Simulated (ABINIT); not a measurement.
# CO₂: electron bands

CO₂ (space group Cmce, No. 64), with a = 5.272 Å, b = 4.775 Å and c = 6.587 Å. The bands below were computed with PBEsol in ABINIT (a plane-wave cutoff of 1007 eV). Dots are the computed points. Zero is the top of the valence band.

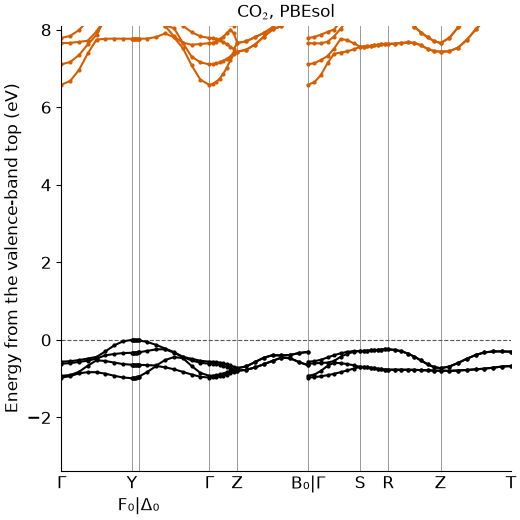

## Questions

1. Where on the path is the highest filled state?
2. Where does the lowest empty state lie?
3. Is the gap on this path direct, and how large is it?

## Answers

1. At Y.
2. At Γ.
3. Indirect, 6.58 eV; the smallest vertical gap is 7.14 eV.

PBEsol as a rule gives too small a gap, so the measured one is probably larger. The run says nothing on whether this crystal structure is the stable one.

Wall times in the study that this comes from, which may hold more runs than are used here (ABINIT, PBEsol, CO2, 6 atoms, cutoff 37 Ha), all on 8 MPI ranks of Arm Neoverse N1, shared host:

| run | k-mesh | wall time |
| --- | --- | --- |
| SCF | 6×6×4 | 63 s |
| bands | – | 64 s |

Each time is that of one step. Some steps read the files of earlier runs, which need not all be listed here.
